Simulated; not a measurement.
# C₃H₆BN: one molecule under many settings, part 2 of 2

Gaussian basis; the settings change from run to run. The steps go on from the part before.

## Step 7: SPW92/def2-mTZVPP

This run has charge +1, multiplicity 2, restricted open-shell orbitals, a point charge of 0.50 e beside it, the search for lower states set to light.

in.yaml

```yaml
crystal:
  periodic: [false, false, false]
  atoms:
    - {symbol: C, position_ang: [-1.865478, -0.825775, 0.807133]}
    - {symbol: B, position_ang: [-0.402189, -0.492062, 0.439537]}
    - {symbol: N, position_ang: [0.969381, -0.804047, 0.699581]}
    - {symbol: C, position_ang: [0.751453, 0.143862, -0.170655]}
    - {symbol: C, position_ang: [1.670206, 0.976694, -0.962911]}
    - {symbol: H, position_ang: [-2.245823, -0.052698, 1.484012]}
    - {symbol: H, position_ang: [-2.519904, -0.818610, -0.067487]}
    - {symbol: H, position_ang: [-1.959877, -1.786542, 1.317223]}
    - {symbol: H, position_ang: [1.493004, 2.032273, -0.741860]}
    - {symbol: H, position_ang: [1.461902, 0.843556, -2.027523]}
    - {symbol: H, position_ang: [2.712725, 0.726150, -0.756550]}
basis:
  gaussian: {orbitals: def2-mTZVPP, point_charges: [{charge: 0.50, position_ang: [7.172, 0.209, -0.096]}]}
total_charge: 1
magnetization: {spin_polarized: false, initial_magnetization: 1}
hamiltonian: {xc: {name: SPW92}}
scf: {lower_state_search: light}
```

Started as:

```
dft run in.yaml --threads 2 --pin off --events-out ev --progress --plain --max-ram 4352MiB
```

Log:

```text
Functional definition: SPW92
  name "SPW92"
  cite "Dirac, Proc. Camb. Phil. Soc. 26, 376 (1930) doi:10.1017/S0305004100016108"
  cite "Slater, Phys. Rev. 81, 385 (1951) doi:10.1103/PhysRev.81.385"
  cite "Perdew & Wang, Phys. Rev. B 45, 13244 (1992) doi:10.1103/PhysRevB.45.13244"
  exchange = slater_x
  correlation = pw_c
1228 factors; their error is unknown
mean field evaluation 1: about -5297.5698 eV, gradient 9.1e1 eV
mean field evaluation 2: about -5286.2585 eV, gradient 1.1e2 eV
mean field evaluation 4: about -5315.0569 eV, gradient 2.2e1 eV
mean field evaluation 8: about -5316.1314 eV, gradient 1.5e-1 eV
mean field evaluation 16: about -5316.1031 eV, gradient 3.2e-4 eV
mean field evaluation 32: about -5315.8522 eV, gradient 7.4e0 eV
mean field -5316.10312927 eV, -195.3631866165 hartree, gradient 4.3e-5 eV, S^2 0.750000; 3 other end points of the search recorded, 0 dependent functions left out
reference -5316.10316412 eV, -195.3631878971 hartree; 18, 17 occupied and 112, 113 virtual orbitals, 1228 factors
Total energy: -5316.10316412 eV, -195.3631878971 hartree
```

It took 1.2 s on 2 threads of Intel Xeon 6975P-C, shared host.

## Step 8: RPBE/def2-TZVP

Options: atoms shaken by 0.08 Å, a point charge of -1.00 e beside it, D3(BJ) with three-body dispersion, high accuracy.

in.yaml

```yaml
crystal:
  periodic: [false, false, false]
  atoms:
    - {symbol: C, position_ang: [-1.728419, -0.813723, 0.778762]}
    - {symbol: B, position_ang: [-0.410454, -0.435017, 0.456162]}
    - {symbol: N, position_ang: [1.038011, -0.744944, 0.837763]}
    - {symbol: C, position_ang: [0.643112, 0.105236, -0.242445]}
    - {symbol: C, position_ang: [1.607210, 1.072810, -1.021078]}
    - {symbol: H, position_ang: [-2.227324, 0.010998, 1.624005]}
    - {symbol: H, position_ang: [-2.534927, -0.758973, -0.059542]}
    - {symbol: H, position_ang: [-1.947764, -1.660738, 1.308886]}
    - {symbol: H, position_ang: [1.428583, 2.058894, -0.761979]}
    - {symbol: H, position_ang: [1.439619, 0.828685, -2.101955]}
    - {symbol: H, position_ang: [2.539338, 0.786690, -0.723560]}
basis:
  gaussian: {orbitals: def2-TZVP, point_charges: [{charge: -1.00, position_ang: [7.499, -0.403, -0.621]}]}
hamiltonian: {xc: {name: RPBE}, dispersion: d3bjatm}
accuracy: high
output: {forces: true}
```

Launched as before.

Log (excerpt; [...] marks lines left out):

```text
Functional definition: RPBE
  name "RPBE"
  cite "Hammer, Hansen & Nørskov, Phys. Rev. B 59, 7413 (1999) doi:10.1103/PhysRevB.59.7413"
  cite "Perdew, Burke & Ernzerhof, Phys. Rev. Lett. 77, 3865 (1996) doi:10.1103/PhysRevLett.77.3865"
[...]
3481 factors; integrals over basis functions are off by at most 1.9e-8 eV
[...]
mean field -5375.16871009 eV, -197.5338066755 hartree, gradient 6.1e-8 eV, S^2 0.000000; 0 other end points of the search recorded, 0 dependent functions left out
[...]
reference -5375.16871440 eV, -197.5338068339 hartree; 18, 18 occupied and 173, 173 virtual orbitals, 3481 factors
Total energy: -5376.15368674 eV, -197.5700038998 hartree
Atom 0 at    -1.728419    -0.813723     0.778762 Å, force    -7.198919     3.231065     0.955115 eV/Å
Atom 1 at    -0.410454    -0.435017     0.456162 Å, force     2.945243    -1.398112     1.128021 eV/Å
Atom 2 at     1.038011    -0.744944     0.837763 Å, force    -2.863762     2.488287    -3.227200 eV/Å
Atom 3 at     0.643112     0.105236    -0.242445 Å, force     5.491212     1.475528     0.628980 eV/Å
Atom 4 at     1.607210     1.072810    -1.021078 Å, force    -3.460386    -3.668111    -1.107205 eV/Å
Atom 5 at    -2.227324     0.010998     1.624005 Å, force     1.371570    -1.568559    -2.114558 eV/Å
Atom 6 at    -2.534927    -0.758973    -0.059542 Å, force     1.238875     0.054318     0.949361 eV/Å
Atom 7 at    -1.947764    -1.660738     1.308886 Å, force    -0.090429    -2.809385     1.371658 eV/Å
Atom 8 at     1.428583     2.058894    -0.761979 Å, force    -0.712356     2.249967     0.325318 eV/Å
Atom 9 at     1.439619     0.828685    -2.101955 Å, force     0.255818     0.641870     0.481303 eV/Å
Atom 10 at     2.539338     0.786690    -0.723560 Å, force     3.029098    -0.718824     0.630377 eV/Å
Dipole moment:    -0.088896     0.286926    -0.282097 e Å
```

It took 10 s on 2 threads of Intel Xeon 6975P-C, shared host; peak memory 0.88 GiB.

Largest force 7.948 eV/Å, dipole 1.98 D.

## Step 9: wB97X-V/def2-mTZVPP

This run has charge +1, multiplicity 2, atoms shaken by 0.03 Å.

in.yaml

```yaml
crystal:
  periodic: [false, false, false]
  atoms:
    - {symbol: C, position_ang: [-1.927330, -0.871784, 0.836687]}
    - {symbol: B, position_ang: [-0.392732, -0.480497, 0.423432]}
    - {symbol: N, position_ang: [0.982890, -0.809413, 0.699764]}
    - {symbol: C, position_ang: [0.776781, 0.130415, -0.221609]}
    - {symbol: C, position_ang: [1.684633, 0.984439, -0.946961]}
    - {symbol: H, position_ang: [-2.253452, -0.021107, 1.520549]}
    - {symbol: H, position_ang: [-2.477718, -0.800830, -0.064386]}
    - {symbol: H, position_ang: [-1.986587, -1.782852, 1.343318]}
    - {symbol: H, position_ang: [1.558849, 2.022383, -0.719907]}
    - {symbol: H, position_ang: [1.471160, 0.860674, -2.025732]}
    - {symbol: H, position_ang: [2.708508, 0.758583, -0.735490]}
basis:
  gaussian: {orbitals: def2-mTZVPP}
total_charge: 1
magnetization: {spin_polarized: true, initial_magnetization: 1}
hamiltonian: {xc: {name: wB97X-V}}
```

The command is unchanged.

Log (excerpt; [...] marks lines left out):

```text
Functional definition: wB97X-V
  name "wB97X-V"
  cite "Mardirossian & Head-Gordon, Phys. Chem. Chem. Phys. 16, 9904 (2014) doi:10.1039/C3CP54374A"
  cite "Becke, J. Chem. Phys. 107, 8554 (1997) doi:10.1063/1.475007"
  cite "Vydrov & Van Voorhis, J. Chem. Phys. 133, 244103 (2010) doi:10.1063/1.3521275"
[...]
      + integral(e_c_pw_opposite_spin*poly(b97_u_opposite, cos0, cos1)) + vv10(b, c)
1228 factors; their error is unknown
276 factors; integrals over basis functions are off by at most 7.7e-6 eV
[...]
mean field -5365.14333606 eV, -197.1653809755 hartree, gradient 6.1e-5 eV, S^2 0.754001; 0 other end points of the search recorded, 0 dependent functions left out
reference -5365.14333431 eV, -197.1653809110 hartree; 18, 17 occupied and 112, 113 virtual orbitals, 1228 factors
Total energy: -5365.14333431 eV, -197.1653809110 hartree
```

Run time: 6.5 s. Hardware: 2 threads of Intel Xeon 6975P-C, shared host.

⟨S²⟩ 0.754.

## Step 10: BHLYP/cc-pVTZ

in.yaml

```yaml
crystal:
  periodic: [false, false, false]
  atoms:
    - {symbol: C, position_ang: [-1.865478, -0.825775, 0.807133]}
    - {symbol: B, position_ang: [-0.402189, -0.492062, 0.439537]}
    - {symbol: N, position_ang: [0.969381, -0.804047, 0.699581]}
    - {symbol: C, position_ang: [0.751453, 0.143862, -0.170655]}
    - {symbol: C, position_ang: [1.670206, 0.976694, -0.962911]}
    - {symbol: H, position_ang: [-2.245823, -0.052698, 1.484012]}
    - {symbol: H, position_ang: [-2.519904, -0.818610, -0.067487]}
    - {symbol: H, position_ang: [-1.959877, -1.786542, 1.317223]}
    - {symbol: H, position_ang: [1.493004, 2.032273, -0.741860]}
    - {symbol: H, position_ang: [1.461902, 0.843556, -2.027523]}
    - {symbol: H, position_ang: [2.712725, 0.726150, -0.756550]}
basis:
  gaussian: {orbitals: cc-pVTZ}
hamiltonian: {xc: {name: BHLYP}}
output: {forces: true}
```

The command is unchanged.

Log (excerpt; [...] marks lines left out):

```text
Functional definition: BHLYP
  name "BHLYP"
  cite "Becke, J. Chem. Phys. 98, 1372 (1993) doi:10.1063/1.464304"
  cite "Becke, Phys. Rev. A 38, 3098 (1988) doi:10.1103/PhysRevA.38.3098"
  cite "Lee, Yang & Parr, Phys. Rev. B 37, 785 (1988) doi:10.1103/PhysRevB.37.785"
[...]
1387 factors; their error is unknown
[...]
mean field -5373.21123854 eV, -197.4618709229 hartree, gradient 3.9e-5 eV, S^2 0.000000; 0 other end points of the search recorded, 0 dependent functions left out
[...]
reference -5373.21141743 eV, -197.4618774972 hartree; 18, 18 occupied and 216, 216 virtual orbitals, 1387 factors
Total energy: -5373.21141743 eV, -197.4618774972 hartree
Atom 0 at    -1.865478    -0.825775     0.807133 Å, force    -0.267353     0.005827     0.068886 eV/Å
Atom 1 at    -0.402189    -0.492062     0.439537 Å, force     0.550906    -0.031450     0.004678 eV/Å
Atom 2 at     0.969381    -0.804047     0.699581 Å, force    -0.471776     0.539159    -0.487271 eV/Å
Atom 3 at     0.751453     0.143862    -0.170655 Å, force    -0.095927    -0.537152     0.494235 eV/Å
Atom 4 at     1.670206     0.976694    -0.962911 Å, force     0.145875     0.188364    -0.176964 eV/Å
Atom 5 at    -2.245823    -0.052698     1.484012 Å, force     0.094135    -0.217620    -0.174961 eV/Å
Atom 6 at    -2.519904    -0.818610    -0.067487 Å, force     0.177469    -0.021164     0.241083 eV/Å
Atom 7 at    -1.959877    -1.786542     1.317223 Å, force     0.028000     0.270693    -0.155932 eV/Å
Atom 8 at     1.493004     2.032273    -0.741860 Å, force     0.069997    -0.295216    -0.051086 eV/Å
Atom 9 at     1.461902     0.843556    -2.027523 Å, force     0.078084     0.026110     0.296614 eV/Å
Atom 10 at     2.712725     0.726150    -0.756550 Å, force    -0.309411     0.072449    -0.059281 eV/Å
Dipole moment:    -0.196608     0.324874    -0.282815 e Å
```

Run time: 3.2 s. Hardware: 2 threads of Intel Xeon 6975P-C, shared host; peak memory 0.59 GiB.

Largest force 0.866 eV/Å, dipole 2.27 D.

## Step 11: All runs side by side

```
                level  charge  multiplicity               geometry  functions  energy (eV)    time
        PBE/def2-SVPD       0             3                 shaken        148    -5360.435     2 s
       SPW92/def2-SVP       0             1                relaxed        100    -5320.517  0.85 s
PBE-QIDH/ANO-RCC-VTZP       0             1                relaxed        234    -5371.463    11 s
      BHLYP/def2-TZVP       0             1                 shaken        191    -5373.167   1.6 s
    PBEsol/cc-pVTZ-DK      -1             2                relaxed        234    -5346.358    14 s
    SPW92/def2-mTZVPP       1             2  relaxed, point charge        130    -5316.103   1.2 s
       RPBE/def2-TZVP       0             1   shaken, point charge        191    -5376.154    10 s
  wB97X-V/def2-mTZVPP       1             2                 shaken        130    -5365.143   6.5 s
        BHLYP/cc-pVTZ       0             1                relaxed        234    -5373.211   3.2 s
```

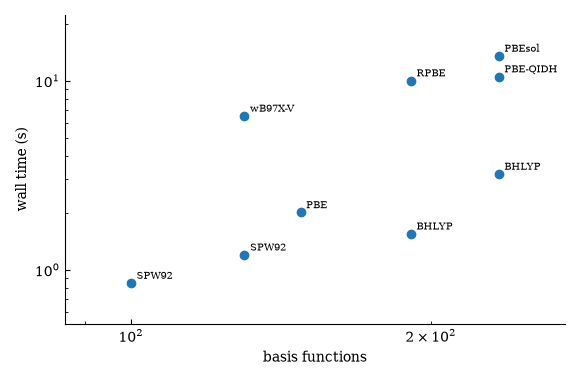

Wall time against the number of basis functions (shared host).

## Step 12: Summary of results

The summary covers parts 1 to 2.

| quantity | value |
| --- | --- |
| runs | 9 |
| quickest | SPW92/def2-SVP, 0.85 s |
| slowest | PBEsol/cc-pVTZ-DK, 14 s |
| spread of total energies, same state and geometry | 52.7 eV |
| dipole, same state and geometry | 2.13 to 2.27 D |

Run time spans a factor of 16, from SPW92/def2-SVP to PBEsol/cc-pVTZ-DK. The jobs differ in tasks and options as well as level. Total energies at one charge and spin differ by 53 eV between levels, so only differences within one level mean anything. At the PBE0-D4/def2-TZVP geometry and in the same state, runs without warnings or point charges leave forces up to 0.87 eV/Å (BHLYP/cc-pVTZ), against 3.3 eV/Å where the atoms were moved.
